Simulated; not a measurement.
System: N on a slab of content Ag.

Structure:
```xyz
4
Lattice="2.8669 0.0000 0.0000 -1.4335 2.4828 0.0000 0.0000 0.0000 24.0225" Properties=species:S:1:pos:R:3 pbc="T T T"
Ag    1.4334    0.8276    8.5001
Ag    0.0000    1.6552   10.8409
Ag    0.0000    0.0000   13.1456
Ag    1.4334    0.8276   15.4630
```

Input of one of the runs behind the figure:
```
crystal:
  lattice:
    - [2.866903682, 0.0, 0.0]
    - [-1.433451841, 2.4828114189, 0.0]
    - [0.0, 0.0, 26.0224511627]
  atoms:
    - { symbol: Ag, position: [0.6666666667, 0.3333333333, 0.3266410203] }
    - { symbol: Ag, position: [0.3333333333, 0.6666666667, 0.4165947699] }
    - { symbol: Ag, position: [0.0, 0.0, 0.5051670358] }
    - { symbol: Ag, position: [0.6666666667, 0.3333333333, 0.5942154382] }
    - { symbol: "N", position: [0.0, 0.0, 0.6480151357] }
basis:
  ecutwfc: 420
kpoints:
  mp_grid: { grid: [12, 12, 1] }
hamiltonian:
  xc: pbesol
scf:
  occupations: { method: gaussian, width: 0.1 }
output:
  forces: true
  eigenvalues: true
  write_density: true
  write_potential: true
  elf: true
  volumetric_format: npy
relax:
  adjacent_minimum: "off"
  f_tol: 0.03
  max_steps: 70
  constraints: [{ sites: [0, 1] }]
efield:
  axis: 3
  dipole_correction: true
  ramp_width: 0.04
```

Launched with:
```bash
dft run input.yaml --threads 2 --pin off --max-ram 5120MiB --backend cpu --events-out ev --progress --plain --runs-dir out
```

How it was computed, with an electronic-structure code: adsorption at several starting sites on a slab cut from the named crystal, one adsorbate a surface cell, the lower planes held, the adsorption energy counts from the clean slab and the free, spin-polarised adsorbate, negative where bound, plane waves with PAW datasets, Γ-centred k mesh. Level: PBEsol, no spin polarisation.

crystal formula Ag; crystal space group number 225; Miller index h 1; Miller index k 1; Miller index l 1; top plane Ag; bottom plane Ag; planes 4; surface cell (1, 1); slab thickness as cut 7.02 Å; vacuum 17 Å; surface area 7.118 Å²; wave cutoff 420 eV; k mesh 12×12×1; occupations Gaussian; smearing width 0.1 eV; boundary dipole corrected; adsorbate N.

Sites are named by a rule of distances and placed in fractions of the cell vectors a and b; the slab's top layers relax too; key: 1 = top site at (0.67, 0.33); 2 = hollow site at (0.00, 0.00); 3 = bridge site at (0.17, 0.83).

What does the calculation give for the adsorption energy of each starting site?

The adsorbate slid sideways from no. 3 (by 0.8 Å). Among these starts the lowest is no. 3, at −1.560 eV; the next, no. 2, is 0.066 eV higher.

| starting site | adsorption energy (eV) | height over highest slab atom (Å) | lateral move (Å) | dipole change (e Å) |
| --- | --- | --- | --- | --- |
| no. 1 | −0.541 | 1.983 | 0.00 | −0.131 |
| no. 2 | −1.494 | 1.249 | 0.00 | −0.106 |
| no. 3 | −1.560 | 1.230 | 0.82 | −0.102 |

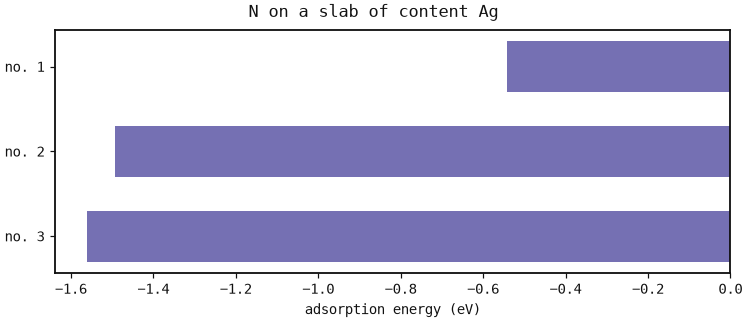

Note: no spin polarisation, a magnetic state may lie lower; open-shell adsorbate run without spin; xc potential rough in thin density.

Run times: 4 timed runs behind this (PBEsol relaxation; inputs of 4 to 5 atoms) needed 31 s to 2.9 min of wall time each, on 2 threads of Arm Neoverse V1. The hosts were shared with other jobs. The program was a development build.
